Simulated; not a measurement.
# Magnetic state of EuNi2As2 from several starts, part 2 of 2

Does EuNi2As2 prefer parallel or opposed moments?

Plane-wave spin-polarised DFT; first run at LDA with U = 6 eV on Eu f; each input names its own settings.

So far, largest site moment (μB): 6.88 in steps 2, 3 and 4.

## Step 5: Start 4: antiferro q=(0,1/2,0) +−+−+−

Level of this step: LDA with U = 6 eV on Eu f; plane-wave spin-polarised DFT, collinear, default PAW files, self-consistent single point.

This order needs a doubled cell of 10 atoms.

Contents of input.yaml:

```yaml
crystal:
  lattice:
    - [-2.0437191904, 2.0437191904, 5.0633895075]
    - [4.0874383808, -4.0874383808, 10.126779015]
    - [2.0437191904, 2.0437191904, -5.0633895075]
  atoms:
    - { symbol: Eu, position: [0.0, 0.0, 0.0], spin: 7.0 }
    - { symbol: Eu, position: [0.0, 0.5, 0.0], spin: -7.0 }
    - { symbol: Ni, position: [0.75, 0.125, 0.5], spin: 1.0 }
    - { symbol: Ni, position: [0.75, 0.625, 0.5], spin: -1.0 }
    - { symbol: Ni, position: [0.25, 0.375, 0.5], spin: 1.0 }
    - { symbol: Ni, position: [0.25, 0.875, 0.5], spin: -1.0 }
    - { symbol: As, position: [0.63540339, 0.317701695, 0.0] }
    - { symbol: As, position: [0.63540339, 0.817701695, 0.0] }
    - { symbol: As, position: [0.36459661, 0.182298305, 0.0] }
    - { symbol: As, position: [0.36459661, 0.682298305, 0.0] }
magnetization:
  spin_polarized: true
kpoints:
  mp_grid: { grid: [14, 7, 14] }
hamiltonian:
  xc: lda
  hubbard:
    sites: [{ species: Eu, l: f, u_eff: 6.0 }]
    projectors: ortho-atomic
scf:
  occupations: { method: fermi_dirac, width: 0.1 }
  lower_state_search: "off"
checkpoint:
  write: ground.run
  compress: false
  write_wavefunctions: false
  write_every: 100000
```

Run with:

```sh
> dft run input.yaml --threads 4 --pin off --max-ram 8192MiB --backend cpu --events-out ev --progress --plain --runs-dir out
```

Numbers of over 12 decimals in the logs are rounded to 6 here.

The program printed:

```text
basis.fft_grid_basis auto: the FFT boxes are laid along the combinations [[1, 0, 1], [0, 1, 2], [0, 0, 1]] of the cell's own vectors, 4.087, 8.175 and 5.830 Å long. The dense box has 30×60×40 points. Along the cell's own vectors, as sized, it would have 40×80×40, 1.78 times as many. Of the 2 symmetry operations that the crystal satisfies within crystal.symmetry.tolerance (time reversal apart; of a slab, those that ke [...]
Engine: dft, aarch64-unknown-linux-gnu
Pseudopotentials: kind: paw
[...]
Mixer restart at iter 8: flushing history
spin-set hold released at iteration 8 (site moments contracting): the magnetisation degrees of freedom join the quasi-Newton model from the next iteration; the mixer history was flushed
SCF iter   9: F=—  HF=-59326.499698 eV  |F-HF|=—  |Δ(HF+E_count)|=   2.42e-2  Δρ=1.39e-2 (↑1.39e-2 ↓1.39e-2)  dr2=2.65e-3  dr2_m=2.99e-1  M=0.000 μB ∫|m|=14.517 μB  β_m=0.65  ethr=1.29e-5  ⟨swp⟩=4.2  Hψ=80512  notcnv=0  defer=361
SCF iter  10: F=—  HF=-59326.579843 eV  |F-HF|=—  |Δ(HF+E_count)|=   8.01e-2  Δρ=9.42e-3 (↑9.42e-3 ↓9.42e-3)  dr2=3.79e-1  dr2_m=2.18e-2  M=0.000 μB ∫|m|=14.227 μB  β_m=0.47  ethr=1.60e-6  ⟨swp⟩=5.3  Hψ=135596  notcnv=0  defer=2
```

Run time: 6.4 min. Hardware: 4 threads of Arm Neoverse V2, shared host; peak memory 7.2 GiB.

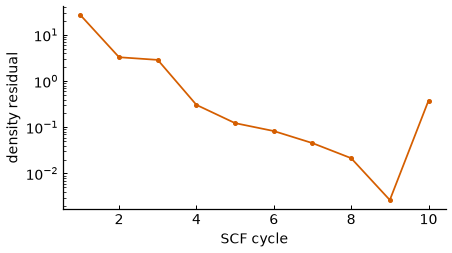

Residual by cycle in this run.

The run was cut off at its time limit.

After 10 cycles the residual stands at 0.38.

## Step 6: Order 5, typed as antiferro q=(1/2,1/2,1/2) +−+−+−

A self-consistent run from these starting moments shows which magnetic state they lead to.

The cell is doubled to 10 atoms to hold this order.

This run holds the same structure in another cell (a 5.830 → 11.660 Å, b 11.660 → 10.127 Å, c 5.830 → 4.087 Å, α 139.0 → 90.0°, β 139.0 → 69.5°, γ 59.4 → 29.7°).

input.yaml, the sections that differ from step 5:

```yaml
crystal:
  lattice:
    - [-4.0874383808, 4.0874383808, 10.126779015]
    - [0.0, 0.0, 10.126779015]
    - [0.0, 4.0874383808, 0.0]
  atoms:
    - { symbol: Eu, position: [0.0, 0.0, 0.0], spin: 7.0 }
    - { symbol: Eu, position: [0.5, 0.0, 0.0], spin: -7.0 }
    - { symbol: Ni, position: [0.0, 0.25, 0.5], spin: 1.0 }
    - { symbol: Ni, position: [0.5, 0.25, 0.5], spin: -1.0 }
    - { symbol: Ni, position: [0.5, 0.75, 0.5], spin: 1.0 }
    - { symbol: Ni, position: [0.0, 0.75, 0.5], spin: -1.0 }
    - { symbol: As, position: [0.0, 0.63540339, 0.0] }
    - { symbol: As, position: [0.5, 0.63540339, 0.0] }
    - { symbol: As, position: [0.0, 0.36459661, 0.0] }
    - { symbol: As, position: [0.5, 0.36459661, 0.0] }
kpoints:
  mp_grid: { grid: [7, 14, 14] }
# magnetization, hamiltonian, scf, checkpoint: as in step 5
```

The program printed:

```text
[...]
Crystal: 10 atoms, lattice volume = 169.190 Å³
Basis set: ecut = 420 eV, 3297 PW (Γ), FFT grids on a1−a2−a3, a2, a3
Bands: 111, of which v1, the nominal top of the filled ones, is band 83 counted from 1 (82 counted from 0)
Symmetry: 8 space group operations
[...]
k-points: 144 of 1372 (time reversal used)
[...]
Free energy (F): -59326.541718 eV
[...]
Internal energy: -59326.358324 eV  (E = F + TS)
E sigma→0 (E₀):  -59326.450021 eV
Entropy (-TS):   -0.183394 eV (-18.339 meV/atom)
Fermi energy:    14.656751 eV
[...]
Occupation matrices written to <dir>
[key lines of the parts left out:]
SCF converged after 17 iterations
Magnetization: 0.0000 μB (83.0000 up, 83.0000 down)
```

The job ended after 2.6 min (4 threads; peak memory 3.6 GiB; 10 min of CPU time).

The run ends antiferromagnetic, with moments up to 6.89 μB; some typed moments fell under 0.15 μB, 0.464 meV an atom below the first run in free energy.

## Step 7: Energies of the orders

Lowest of the starts tried; no proof of the ground state; magnetic atoms are those with over 0.25 μB in the lowest state with moments; «order kept» is no where a typed moment turned over or fell under 0.15 μB. Ranking, by row:

| typed order | final state | order kept | energy over the lowest (meV an atom) | energy (meV a magnetic atom) | largest moment (μB) | net moment (μB a cell) | atoms |
| --- | --- | --- | --- | --- | --- | --- | --- |
| antiferro q=(1/2,1/2,1/2) +-+-+- | antiferromagnetic | no | 0 | 0 | 6.885 | 0 | 10 |
| ferri ++- | ferromagnetic | no | 0.464 | 2.321 | 6.884 | 7.025 | 5 |
| ferro +++ | ferromagnetic | no | 0.464 | 2.321 | 6.884 | 7.025 | 5 |
| antiferro q=(0,1/2,0) +-+--+ | antiferromagnetic | no | 0.551 | 2.757 | 6.882 | 0 | 10 |

## Step 8: What came out

| Property | Result |
| --- | --- |
| lowest state found | antiferromagnetic (typed antiferro q=(1/2,1/2,1/2) +−+−+−) |
| largest site moment in that state | 6.89 μB |
| net moment a cell in that state | 0 μB |
| next state | ferromagnetic, 2.32 meV a magnetic atom higher |

**Reading.** Of the runs that finished, the antiferromagnetic state from the start «antiferro q=(1/2,1/2,1/2) +−+−+−» lies lowest, with moments up to 6.89 μB, 2.3 meV a magnetic atom below the next, a ferromagnetic state. Not in the ranking, since the run did not finish: «antiferro q=(0,1/2,0) +−+−+−».

To bear in mind: Only free energies at a smearing of 0.1 eV are compared; with states at the Fermi level the differences shift at zero width. Only 3 distinct collinear end states were compared; further patterns, canted and longer-period orders are not in the ranking. Computed site moments are spin alone, inside a sphere; measured ones hold the orbital part as well. The cell is a computed entry of a database, at its computed volume; whether it is the phase that this substance takes at low temperature was not checked, so the results belong to this structure alone. The program's own search for lower states was off in the run that this rests on. The 4f shell is half filled, so it carries no orbital moment to first order.

Comparison with the measured values:

```
        quantity  measured  LDA with U = 6 eV on Eu f
moment (Eu) (μB)      6.75              6.89 (+2.0 %)
```

Measured values from arxiv:1811.07343 (2018).

Verdict: The moment is off by +2.0 %. No cell relaxation is part of this session.

[Logs and program files are shortened in this print: banners, set-up blocks, solver, clock and traceback lines can be left out without a mark of their own.]

[Logs are printed without paths, hosts, clocks, repeated set-up lines and the standing remarks that a program may print on its own settings, such as how far it seeks lower states.]

[Hosts, paths, dates, database ids (printed as entryN), source tags and the programs' standing remarks are cut or masked in the printed files.]

[Where a cell is said to come from a database of computed structures, the database is the Materials Project.]
